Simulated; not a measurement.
# SbH (singlet): PBE, BLYP, r2SCAN, B97M-V, PBE0, B3LYP, wB97M-V, B2PLYP over vertical spin and charge gaps, def2-QZVPP

Aim: run SbH (singlet) with these functionals over vertical spin and charge gaps, and hold them against the top wave-function level at the same points.

Method: def2-QZVPP, all electrons in the functionals, frozen cores in the correlation of double hybrids and RPA; program: unnamed code, Gaussian basis.

Plan: PBE, BLYP, r2SCAN, B97M-V, PBE0, B3LYP, wB97M-V, B2PLYP, at charge 0, singlet; charge 0, triplet; charge 1, doublet.

6 further runs of the same task are left out: 6 set aside as unsound or not needed.

## 1. What is computed

The geometry is a PBE0/def2-TZVP stationary point (not a proven minimum). No spin-orbit coupling is included. Elements past krypton take def2 core potentials.

2 atoms, charge 0, spin multiplicity 1.

Atoms are counted from 1 here; the program's logs count them from 0.

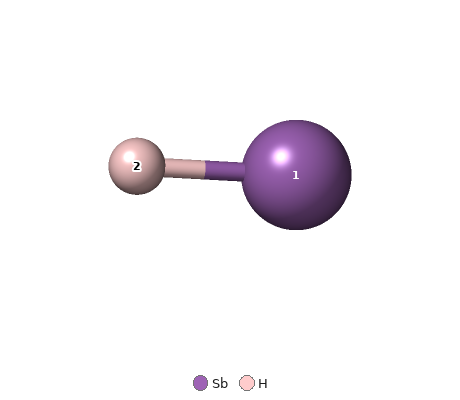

The geometry (antimony purple, hydrogen pink); atoms are numbered from 1 in the order of the file.

No dispersion term is added; B97M-V, wB97M-V hold VV10 nonlocal correlation. B3LYP takes the VWN-RPA correlation.

The geometry shown and the zero of energy belong to the point charge 0, singlet. The yardstick, RCCSD(T), and other wave-function levels (R restricted, U unrestricted, valence and pair active spaces) come from earlier runs.

## 2. PBE, charge 0, singlet

Contents of in.yaml:

```yaml
crystal:
  periodic: [false, false, false]
  atoms:
    - {symbol: Sb, position_ang: [0.000000, 0.000000, 0.000000]}
    - {symbol: H, position_ang: [0.000000, 0.000000, 1.713000]}
basis:
  gaussian: {orbitals: "def2-QZVPP.json"}
magnetization: {spin_polarized: true, initial_magnetization: 0}
hamiltonian: {xc: {name: PBE}}
output: {orbitals: {seedname: orbitals}}
```

Started as:

```console
$ dft run in.yaml --threads 1 --pin off --events-out ev --progress --plain --max-ram 2393MiB
```

The program printed:

```text
Functional definition: PBE
  name "PBE"
  cite "Perdew, Burke & Ernzerhof, Phys. Rev. Lett. 77, 3865 (1996) doi:10.1103/PhysRevLett.77.3865"
  parent pbe
  parameter kappa = 0.804
  parameter beta = 0.06672455060314922
  exchange = pbe_x(kappa = kappa, mu = beta*pi^2/3)
  correlation = pbe_c(beta = beta)
483 factors; their error is unknown
mean field evaluation 1: about -6550.8635 eV, gradient 9.2e0 eV
mean field evaluation 2: about -6550.3398 eV, gradient 1.5e1 eV
mean field evaluation 4: about -6551.3215 eV, gradient 5.7e0 eV
mean field evaluation 8: about -6551.3276 eV, gradient 5.6e0 eV
mean field evaluation 16: about -6551.4669 eV, gradient 1.6e-5 eV
mean field evaluation 32: about -6551.4669 eV, gradient 2.3e-5 eV
mean field evaluation 64: about -6552.3613 eV, gradient 1.7e-5 eV
mean field -6552.36125942 eV, -240.7948349338 hartree, gradient 2.3e-5 eV, S^2 1.005395; 6 other end points of the search recorded, 0 dependent functions left out
reference -6552.36129291 eV, -240.7948361645 hartree; 12, 12 occupied and 100, 100 virtual orbitals, 483 factors
Total energy: -6552.36129291 eV, -240.7948361645 hartree
```

Wall time 8.5 s (1 thread of Arm Neoverse V1, shared host).

From the report: ⟨S²⟩ of the determinant 1.005 (pure singlet: 0.00). The determinant is far from a pure spin state, so its energy mixes those of several spin states (harmless only where they are near-degenerate, as at dissociation).

## 3. PBE, charge 0, triplet

in.yaml: that of step 2 with these lines changed.

```diff
@@ -7,3 +7,3 @@
   gaussian: {orbitals: "def2-QZVPP.json"}
-magnetization: {spin_polarized: true, initial_magnetization: 0}
+magnetization: {spin_polarized: true, initial_magnetization: 2}
 hamiltonian: {xc: {name: PBE}}
```

Same command.

The program printed:

```text
Functional definition: PBE
  name "PBE"
  cite "Perdew, Burke & Ernzerhof, Phys. Rev. Lett. 77, 3865 (1996) doi:10.1103/PhysRevLett.77.3865"
  parent pbe
  parameter kappa = 0.804
  parameter beta = 0.06672455060314922
  exchange = pbe_x(kappa = kappa, mu = beta*pi^2/3)
  correlation = pbe_c(beta = beta)
483 factors; their error is unknown
mean field evaluation 1: about -6552.1043 eV, gradient 8.4e0 eV
mean field evaluation 2: about -6551.9575 eV, gradient 1.1e1 eV
mean field evaluation 4: about -6552.6562 eV, gradient 4.4e-1 eV
mean field evaluation 8: about -6552.6549 eV, gradient 4.2e-3 eV
mean field -6552.65487671 eV, -240.8056251700 hartree, gradient 8.2e-6 eV, S^2 2.004355; 0 other end points of the search recorded, 0 dependent functions left out
reference -6552.65491302 eV, -240.8056265045 hartree; 13, 11 occupied and 99, 101 virtual orbitals, 483 factors
Total energy: -6552.65491302 eV, -240.8056265045 hartree
```

Run time: 1.9 s. Hardware: 1 thread of Arm Neoverse V1, shared host.

From the report: ⟨S²⟩ of the determinant 2.004 (pure triplet: 2.00).

From charge 0, singlet: -0.294 eV.

## 4. PBE, charge 1, doublet

in.yaml: that of step 3 with these lines changed.

```diff
@@ -7,3 +7,4 @@
   gaussian: {orbitals: "def2-QZVPP.json"}
-magnetization: {spin_polarized: true, initial_magnetization: 2}
+total_charge: 1
+magnetization: {spin_polarized: true, initial_magnetization: 1}
 hamiltonian: {xc: {name: PBE}}
```

Launched as before.

The program printed:

```text
Functional definition: PBE
  name "PBE"
  cite "Perdew, Burke & Ernzerhof, Phys. Rev. Lett. 77, 3865 (1996) doi:10.1103/PhysRevLett.77.3865"
  parent pbe
  parameter kappa = 0.804
  parameter beta = 0.06672455060314922
  exchange = pbe_x(kappa = kappa, mu = beta*pi^2/3)
  correlation = pbe_c(beta = beta)
483 factors; their error is unknown
mean field evaluation 1: about -6542.7800 eV, gradient 1.3e1 eV
mean field evaluation 2: about -6542.6645 eV, gradient 1.6e1 eV
mean field evaluation 4: about -6543.8305 eV, gradient 6.6e-1 eV
mean field evaluation 8: about -6543.8285 eV, gradient 1.7e-2 eV
mean field evaluation 16: about -6543.7124 eV, gradient 4.9e0 eV
mean field -6543.82853750 eV, -240.4812631869 hartree, gradient 5.4e-5 eV, S^2 0.752517; 1 other end points of the search recorded, 0 dependent functions left out
reference -6543.82857496 eV, -240.4812645636 hartree; 12, 11 occupied and 100, 101 virtual orbitals, 483 factors
Total energy: -6543.82857496 eV, -240.4812645636 hartree
```

Run time: 2.5 s. Hardware: 1 thread of Arm Neoverse V1, shared host.

From the report: ⟨S²⟩ of the determinant 0.753 (pure doublet: 0.75).

From charge 0, singlet: +8.533 eV.

## 5. BLYP, charge 0, singlet

Contents of in.yaml:

```yaml
crystal:
  periodic: [false, false, false]
  atoms:
    - {symbol: Sb, position_ang: [0.000000, 0.000000, 0.000000]}
    - {symbol: H, position_ang: [0.000000, 0.000000, 1.713000]}
basis:
  gaussian: {orbitals: "def2-QZVPP.json"}
magnetization: {spin_polarized: true, initial_magnetization: 0}
hamiltonian: {xc: {name: BLYP}}
```

The command is unchanged.

The program printed (excerpt; [...] marks lines left out):

```text
Functional definition: BLYP
  name "BLYP"
  cite "Becke, Phys. Rev. A 38, 3098 (1988) doi:10.1103/PhysRevA.38.3098"
  cite "Lee, Yang & Parr, Phys. Rev. B 37, 785 (1988) doi:10.1103/PhysRevB.37.785"
[...]
483 factors; their error is unknown
[...]
mean field -6551.31271313 eV, -240.7563015683 hartree, gradient 8.9e-6 eV, S^2 1.003566; 7 other end points of the search recorded, 0 dependent functions left out
reference -6551.31294546 eV, -240.7563101062 hartree; 12, 12 occupied and 100, 100 virtual orbitals, 483 factors
Total energy: -6551.31294546 eV, -240.7563101062 hartree
```

Run time: 9 s. Hardware: 1 thread of Arm Neoverse V1, shared host.

From the report: ⟨S²⟩ of the determinant 1.004 (pure singlet: 0.00). The determinant is far from a pure spin state, so its energy mixes those of several spin states (harmless only where they are near-degenerate, as at dissociation).

## 6. BLYP, charge 0, triplet

in.yaml: that of step 5 with these lines changed.

```diff
@@ -7,3 +7,3 @@
   gaussian: {orbitals: "def2-QZVPP.json"}
-magnetization: {spin_polarized: true, initial_magnetization: 0}
+magnetization: {spin_polarized: true, initial_magnetization: 2}
 hamiltonian: {xc: {name: BLYP}}
```

Same command.

The program printed:

```text
Functional definition: BLYP
  name "BLYP"
  cite "Becke, Phys. Rev. A 38, 3098 (1988) doi:10.1103/PhysRevA.38.3098"
  cite "Lee, Yang & Parr, Phys. Rev. B 37, 785 (1988) doi:10.1103/PhysRevB.37.785"
  parameter beta = 0.0042
  parameter a = 0.04918
  parameter b = 0.132
  parameter c = 0.2533
  parameter d = 0.349
  exchange = b88_x(beta = beta)
  correlation = lyp_c(a = a, b = b, c = c, d = d)
483 factors; their error is unknown
mean field evaluation 1: about -6550.9149 eV, gradient 8.8e0 eV
mean field evaluation 2: about -6550.7335 eV, gradient 1.1e1 eV
mean field evaluation 4: about -6551.5221 eV, gradient 4.6e-1 eV
mean field evaluation 8: about -6551.5208 eV, gradient 3.7e-2 eV
mean field evaluation 16: about -6551.5208 eV, gradient 2.1e-5 eV
mean field -6551.52077242 eV, -240.7639476063 hartree, gradient 2.1e-5 eV, S^2 2.002621; 0 other end points of the search recorded, 0 dependent functions left out
reference -6551.52100918 eV, -240.7639563070 hartree; 13, 11 occupied and 99, 101 virtual orbitals, 483 factors
Total energy: -6551.52100918 eV, -240.7639563070 hartree
```

Run time: 2 s. Hardware: 1 thread of Arm Neoverse V1, shared host.

From the report: ⟨S²⟩ of the determinant 2.003 (pure triplet: 2.00).

From charge 0, singlet: -0.208 eV.

## 7. BLYP, charge 1, doublet

in.yaml: that of step 6 with these lines changed.

```diff
@@ -7,3 +7,4 @@
   gaussian: {orbitals: "def2-QZVPP.json"}
-magnetization: {spin_polarized: true, initial_magnetization: 2}
+total_charge: 1
+magnetization: {spin_polarized: true, initial_magnetization: 1}
 hamiltonian: {xc: {name: BLYP}}
```

The command is unchanged.

The program printed:

```text
Functional definition: BLYP
  name "BLYP"
  cite "Becke, Phys. Rev. A 38, 3098 (1988) doi:10.1103/PhysRevA.38.3098"
  cite "Lee, Yang & Parr, Phys. Rev. B 37, 785 (1988) doi:10.1103/PhysRevB.37.785"
  parameter beta = 0.0042
  parameter a = 0.04918
  parameter b = 0.132
  parameter c = 0.2533
  parameter d = 0.349
  exchange = b88_x(beta = beta)
  correlation = lyp_c(a = a, b = b, c = c, d = d)
483 factors; their error is unknown
mean field evaluation 1: about -6541.7499 eV, gradient 1.4e1 eV
mean field evaluation 2: about -6541.4762 eV, gradient 1.7e1 eV
mean field evaluation 4: about -6542.8272 eV, gradient 4.1e0 eV
mean field evaluation 8: about -6542.8584 eV, gradient 3.0e0 eV
mean field evaluation 16: about -6542.8984 eV, gradient 1.6e-5 eV
mean field -6542.89837543 eV, -240.4470803611 hartree, gradient 1.6e-5 eV, S^2 0.751660; 1 other end points of the search recorded, 0 dependent functions left out
reference -6542.89862124 eV, -240.4470893945 hartree; 12, 11 occupied and 100, 101 virtual orbitals, 483 factors
Total energy: -6542.89862124 eV, -240.4470893945 hartree
```

Wall time 3.1 s (1 thread of Arm Neoverse V1, shared host).

From the report: ⟨S²⟩ of the determinant 0.752 (pure doublet: 0.75).

From charge 0, singlet: +8.414 eV.

## 8. r2SCAN, charge 0, singlet

Contents of in.yaml:

```yaml
crystal:
  periodic: [false, false, false]
  atoms:
    - {symbol: Sb, position_ang: [0.000000, 0.000000, 0.000000]}
    - {symbol: H, position_ang: [0.000000, 0.000000, 1.713000]}
basis:
  gaussian: {orbitals: "def2-QZVPP.json"}
magnetization: {spin_polarized: true, initial_magnetization: 0}
hamiltonian: {xc: {name: r2SCAN}}
```

The command is unchanged.

The program printed:

```text
Functional definition: r2SCAN
  name "r2SCAN"
  cite "Furness, Kaplan, Ning, Perdew & Sun, J. Phys. Chem. Lett. 11, 8208 (2020) doi:10.1021/acs.jpclett.0c02405"
  cite "Furness, Kaplan, Ning, Perdew & Sun, J. Phys. Chem. Lett. 11, 9248 (2020) doi:10.1021/acs.jpclett.0c03077"
  parent r2scan
  parameter k0 = 0.174
  parameter k1 = 0.065
  parameter a1 = 4.9479
  exchange = r2scan_x(k0 = k0, k1 = k1, a1 = a1)
  correlation = r2scan_c
483 factors; their error is unknown
mean field evaluation 1: about -6553.6648 eV, gradient 7.7e0 eV
mean field evaluation 2: about -6553.3876 eV, gradient 1.2e1 eV
mean field evaluation 4: about -6553.9525 eV, gradient 5.2e0 eV
mean field evaluation 8: about -6553.9999 eV, gradient 3.9e0 eV
mean field evaluation 16: about -6555.1979 eV, gradient 2.4e-5 eV
mean field evaluation 32: about -6555.1985 eV, gradient 3.4e-4 eV
mean field -6555.19792523 eV, -240.8990804795 hartree, gradient 9.7e-6 eV, S^2 1.013116; 4 other end points of the search recorded, 0 dependent functions left out
reference -6555.19794123 eV, -240.8990810675 hartree; 12, 12 occupied and 100, 100 virtual orbitals, 483 factors
Total energy: -6555.19794123 eV, -240.8990810675 hartree
```

It took 16 s on 1 thread of Arm Neoverse V1, shared host.

From the report: ⟨S²⟩ of the determinant 1.013 (pure singlet: 0.00). The determinant is far from a pure spin state, so its energy mixes those of several spin states (harmless only where they are near-degenerate, as at dissociation).

## 9. r2SCAN, charge 0, triplet

in.yaml: that of step 8 with these lines changed.

```diff
@@ -7,3 +7,3 @@
   gaussian: {orbitals: "def2-QZVPP.json"}
-magnetization: {spin_polarized: true, initial_magnetization: 0}
+magnetization: {spin_polarized: true, initial_magnetization: 2}
 hamiltonian: {xc: {name: r2SCAN}}
```

Launched as before.

The program printed:

```text
Functional definition: r2SCAN
  name "r2SCAN"
  cite "Furness, Kaplan, Ning, Perdew & Sun, J. Phys. Chem. Lett. 11, 8208 (2020) doi:10.1021/acs.jpclett.0c02405"
  cite "Furness, Kaplan, Ning, Perdew & Sun, J. Phys. Chem. Lett. 11, 9248 (2020) doi:10.1021/acs.jpclett.0c03077"
  parent r2scan
  parameter k0 = 0.174
  parameter k1 = 0.065
  parameter a1 = 4.9479
  exchange = r2scan_x(k0 = k0, k1 = k1, a1 = a1)
  correlation = r2scan_c
483 factors; their error is unknown
mean field evaluation 1: about -6555.0545 eV, gradient 7.3e0 eV
mean field evaluation 2: about -6555.1096 eV, gradient 8.4e0 eV
mean field evaluation 4: about -6555.4836 eV, gradient 4.2e-1 eV
mean field evaluation 8: about -6555.4833 eV, gradient 1.3e-2 eV
mean field -6555.48334799 eV, -240.9095695725 hartree, gradient 2.9e-5 eV, S^2 2.009167; 0 other end points of the search recorded, 0 dependent functions left out
reference -6555.48336400 eV, -240.9095701607 hartree; 13, 11 occupied and 99, 101 virtual orbitals, 483 factors
Total energy: -6555.48336400 eV, -240.9095701607 hartree
```

It took 4.5 s on 1 thread of Arm Neoverse V1, shared host.

From the report: ⟨S²⟩ of the determinant 2.009 (pure triplet: 2.00).

From charge 0, singlet: -0.285 eV.

## 10. r2SCAN, charge 1, doublet

in.yaml: that of step 9 with these lines changed.

```diff
@@ -7,3 +7,4 @@
   gaussian: {orbitals: "def2-QZVPP.json"}
-magnetization: {spin_polarized: true, initial_magnetization: 2}
+total_charge: 1
+magnetization: {spin_polarized: true, initial_magnetization: 1}
 hamiltonian: {xc: {name: r2SCAN}}
```

Launched as before.

The program printed:

```text
Functional definition: r2SCAN
  name "r2SCAN"
  cite "Furness, Kaplan, Ning, Perdew & Sun, J. Phys. Chem. Lett. 11, 8208 (2020) doi:10.1021/acs.jpclett.0c02405"
  cite "Furness, Kaplan, Ning, Perdew & Sun, J. Phys. Chem. Lett. 11, 9248 (2020) doi:10.1021/acs.jpclett.0c03077"
  parent r2scan
  parameter k0 = 0.174
  parameter k1 = 0.065
  parameter a1 = 4.9479
  exchange = r2scan_x(k0 = k0, k1 = k1, a1 = a1)
  correlation = r2scan_c
483 factors; their error is unknown
mean field evaluation 1: about -6545.6462 eV, gradient 1.2e1 eV
mean field evaluation 2: about -6545.7836 eV, gradient 1.3e1 eV
mean field evaluation 4: about -6546.4474 eV, gradient 5.6e-1 eV
mean field evaluation 8: about -6546.4465 eV, gradient 1.8e-2 eV
mean field evaluation 16: about -6546.2694 eV, gradient 5.3e0 eV
mean field -6546.44651260 eV, -240.5774719974 hartree, gradient 1.2e-5 eV, S^2 0.755758; 2 other end points of the search recorded, 0 dependent functions left out
reference -6546.44652568 eV, -240.5774724780 hartree; 12, 11 occupied and 100, 101 virtual orbitals, 483 factors
Total energy: -6546.44652568 eV, -240.5774724780 hartree
```

Run time: 6.5 s. Hardware: 1 thread of Arm Neoverse V1, shared host.

From the report: ⟨S²⟩ of the determinant 0.756 (pure doublet: 0.75).

From charge 0, singlet: +8.751 eV.

## 11. B97M-V, charge 0, singlet

Contents of in.yaml:

```yaml
crystal:
  periodic: [false, false, false]
  atoms:
    - {symbol: Sb, position_ang: [0.000000, 0.000000, 0.000000]}
    - {symbol: H, position_ang: [0.000000, 0.000000, 1.713000]}
basis:
  gaussian: {orbitals: "def2-QZVPP.json"}
magnetization: {spin_polarized: true, initial_magnetization: 0}
hamiltonian: {xc: {name: B97M-V}}
```

Same command.

The program printed (excerpt; [...] marks lines left out):

```text
Functional definition: B97M-V
  name "B97M-V"
  cite "Mardirossian & Head-Gordon, J. Chem. Phys. 142, 074111 (2015) doi:10.1063/1.4907719"
  cite "Becke, J. Chem. Phys. 107, 8554 (1997) doi:10.1063/1.475007"
  cite "Vydrov & Van Voorhis, J. Chem. Phys. 133, 244103 (2010) doi:10.1063/1.3521275"
  # Of w^i u^j: cxij and so on, Table III.
[...]
  gx(w, u) = cx00 + cx01*u + cx02*u^2 + (cx10 + cx11*u)*w
  gss(w, u) = css00 + css02*u^2 + css10*w + (css32*w^3 + css42*w^4)*u^2
  gos(w, u) = cos00 + cos01*u + cos03*u^3 + cos10*w + cos32*w^3*u^2
[...]
      + integral(e_c_pw_mod_opposite_spin*gos(b97_w_opposite, b97_u_opposite)) + vv10(b, c)
483 factors; their error is unknown
[...]
mean field -6552.44405008 eV, -240.7978774345 hartree, gradient 1.8e-5 eV, S^2 1.007298; 6 other end points of the search recorded, 0 dependent functions left out
reference -6552.44409821 eV, -240.7978792031 hartree; 12, 12 occupied and 100, 100 virtual orbitals, 483 factors
Total energy: -6552.44409821 eV, -240.7978792031 hartree
```

Run time: 28 s. Hardware: 1 thread of Arm Neoverse V1, shared host; peak memory 0.25 GiB.

From the report: ⟨S²⟩ of the determinant 1.007 (pure singlet: 0.00). The determinant is far from a pure spin state, so its energy mixes those of several spin states (harmless only where they are near-degenerate, as at dissociation).

## 12. B97M-V, charge 0, triplet

in.yaml: that of step 11 with these lines changed.

```diff
@@ -7,3 +7,3 @@
   gaussian: {orbitals: "def2-QZVPP.json"}
-magnetization: {spin_polarized: true, initial_magnetization: 0}
+magnetization: {spin_polarized: true, initial_magnetization: 2}
 hamiltonian: {xc: {name: B97M-V}}
```

The command is unchanged.

The program printed (excerpt; [...] marks lines left out):

```text
Functional definition: B97M-V
  name "B97M-V"
  cite "Mardirossian & Head-Gordon, J. Chem. Phys. 142, 074111 (2015) doi:10.1063/1.4907719"
  cite "Becke, J. Chem. Phys. 107, 8554 (1997) doi:10.1063/1.475007"
  cite "Vydrov & Van Voorhis, J. Chem. Phys. 133, 244103 (2010) doi:10.1063/1.3521275"
  # Of w^i u^j: cxij and so on, Table III.
[...]
  gx(w, u) = cx00 + cx01*u + cx02*u^2 + (cx10 + cx11*u)*w
  gss(w, u) = css00 + css02*u^2 + css10*w + (css32*w^3 + css42*w^4)*u^2
  gos(w, u) = cos00 + cos01*u + cos03*u^3 + cos10*w + cos32*w^3*u^2
[...]
      + integral(e_c_pw_mod_opposite_spin*gos(b97_w_opposite, b97_u_opposite)) + vv10(b, c)
483 factors; their error is unknown
[...]
mean field -6552.74436732 eV, -240.8089138893 hartree, gradient 2.9e-5 eV, S^2 2.005052; 0 other end points of the search recorded, 0 dependent functions left out
reference -6552.74441817 eV, -240.8089157580 hartree; 13, 11 occupied and 99, 101 virtual orbitals, 483 factors
Total energy: -6552.74441817 eV, -240.8089157580 hartree
```

Run time: 6.5 s. Hardware: 1 thread of Arm Neoverse V1, shared host.

From the report: ⟨S²⟩ of the determinant 2.005 (pure triplet: 2.00).

From charge 0, singlet: -0.300 eV.

## 13. B97M-V, charge 1, doublet

in.yaml: that of step 12 with these lines changed.

```diff
@@ -7,3 +7,4 @@
   gaussian: {orbitals: "def2-QZVPP.json"}
-magnetization: {spin_polarized: true, initial_magnetization: 2}
+total_charge: 1
+magnetization: {spin_polarized: true, initial_magnetization: 1}
 hamiltonian: {xc: {name: B97M-V}}
```

Launched as before.

The program printed (excerpt; [...] marks lines left out):

```text
Functional definition: B97M-V
  name "B97M-V"
  cite "Mardirossian & Head-Gordon, J. Chem. Phys. 142, 074111 (2015) doi:10.1063/1.4907719"
  cite "Becke, J. Chem. Phys. 107, 8554 (1997) doi:10.1063/1.475007"
  cite "Vydrov & Van Voorhis, J. Chem. Phys. 133, 244103 (2010) doi:10.1063/1.3521275"
  # Of w^i u^j: cxij and so on, Table III.
[...]
  gx(w, u) = cx00 + cx01*u + cx02*u^2 + (cx10 + cx11*u)*w
  gss(w, u) = css00 + css02*u^2 + css10*w + (css32*w^3 + css42*w^4)*u^2
  gos(w, u) = cos00 + cos01*u + cos03*u^3 + cos10*w + cos32*w^3*u^2
[...]
      + integral(e_c_pw_mod_opposite_spin*gos(b97_w_opposite, b97_u_opposite)) + vv10(b, c)
483 factors; their error is unknown
[...]
mean field -6543.98683368 eV, -240.4870804641 hartree, gradient 5.9e-5 eV, S^2 0.753140; 1 other end points of the search recorded, 0 dependent functions left out
reference -6543.98688750 eV, -240.4870824419 hartree; 12, 11 occupied and 100, 101 virtual orbitals, 483 factors
Total energy: -6543.98688750 eV, -240.4870824419 hartree
```

Run time: 9.5 s. Hardware: 1 thread of Arm Neoverse V1, shared host.

From the report: ⟨S²⟩ of the determinant 0.753 (pure doublet: 0.75).

From charge 0, singlet: +8.457 eV.

(Part 1 of 2 ends here.)
